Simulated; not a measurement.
System: NaLaHfTiO6.

Space group F-43m. Effective Hubbard U: 4.0 eV on Ti d. The cell comes from a database of computed structures, not from a measurement.

The calculation's input:

```
crystal:
  lattice:
    - [0.0, 4.00514598, 4.00514598]
    - [4.00514598, 0.0, 4.00514598]
    - [4.00514598, 4.00514598, 0.0]
  atoms:
    - { symbol: Na, position: [0.75, 0.75, 0.75] }
    - { symbol: La, position: [0.25, 0.25, 0.25] }
    - { symbol: Hf, position: [0.0, 0.0, 0.0] }
    - { symbol: Ti, position: [0.5, 0.5, 0.5] }
    - { symbol: O, position: [0.74384743, 0.25615257, 0.25615257] }
    - { symbol: O, position: [0.25615257, 0.74384743, 0.74384743] }
    - { symbol: O, position: [0.74384743, 0.74384743, 0.25615257] }
    - { symbol: O, position: [0.25615257, 0.25615257, 0.74384743] }
    - { symbol: O, position: [0.25615257, 0.74384743, 0.25615257] }
    - { symbol: O, position: [0.74384743, 0.25615257, 0.74384743] }
basis:
  ecutwfc: 420
  fft_grid_basis: typed
kpoints:
  mp_grid: { grid: [6, 6, 6] }
hamiltonian:
  xc: pbe
  hubbard: { sites: [{ species: Ti, l: d, u_eff: 4.0 }] }
  pseudopotentials: { kind: paw }
scf:
  occupations: { method: gaussian, width: 0.05 }
output:
  forces: true
  stress: true
  eigenvalues: true
  bader: true
  write_density: true
  volumetric_format: npy
  elf: true
```

Command:

```sh
dft run input.yaml --threads 2 --pin off --max-ram 4096MiB --backend cpu --events-out ev --progress --plain --runs-dir out
```

The picture shows the conventional cell (a = 8.01 Å, b = 8.01 Å, c = 8.01 Å, α = 90.00°, β = 90.00°, γ = 90.00°).

Method: DFT PBE+U, scalar-relativistic, plane waves, PAW.

Question: Predict the deformation density (crystal less neutral atoms): where will charge gather?

Answer: O–Ti (1.95 Å): Δρ is +0.12 e/Å³ at the midpoint (inside or at the edge of a masked core, so read it with care). Hf–O (2.05 Å): Δρ is +0.04 e/Å³ at the midpoint (inside or at the edge of a masked core, so read it with care). Na–O (2.83 Å): Δρ is −0.017 e/Å³ at the midpoint, so little or no bond charge builds up halfway. La–O (2.83 Å): Δρ is −0.011 e/Å³ at the midpoint, so little or no bond charge builds up halfway. Over the whole cell, outside the masked cores, the largest gain lies at the edge of the masked core of O, and the largest loss lies at the edge of the masked cores of Hf and Ti. The rearranged charge, half the integral of |Δρ|, is about 0.29 e an atom. Bader charges: Na +0.89, La +2.11, Hf +2.58, Ti +2.40 and O −1.33 e.

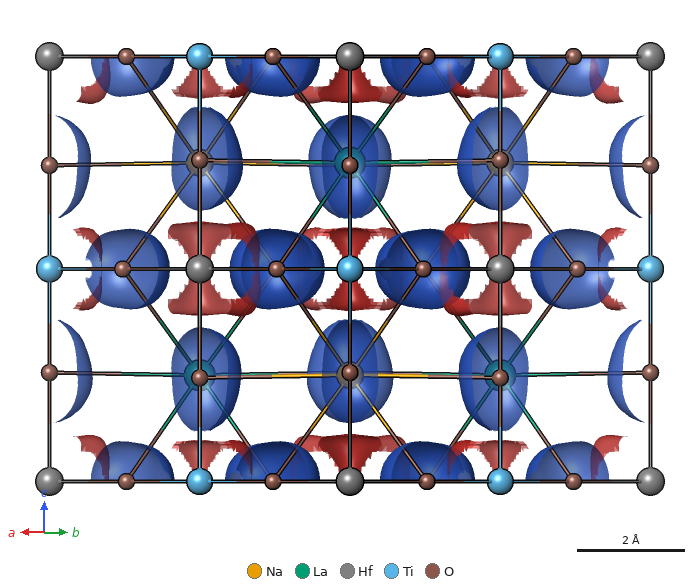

Computed deformation density: blue surfaces at +0.08 and red ones at −0.08 e/Å³, in the conventional cell seen along [110] (the regions close to the nuclei are left out).

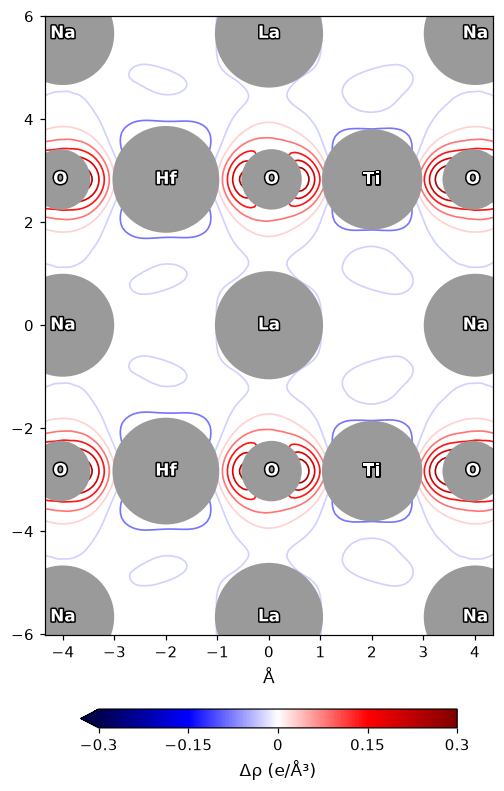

Computed deformation density: a map on the (110) plane of the conventional cell, with grey discs over the atomic cores.

Cores are masked to 1.0 Å (Na), 1.0 Å (La), 1.0 Å (Hf), 1.0 Å (Ti) and 0.6 Å (O).

In a PAW calculation such maps are meaningful between the atoms, not at the nuclei.

Cost: the run behind this (10 atoms in its input) took 73 s of wall time on 2 threads of Arm Neoverse N1, with a peak memory of 0.59 GiB. The host was shared with other jobs. The program was a development build.
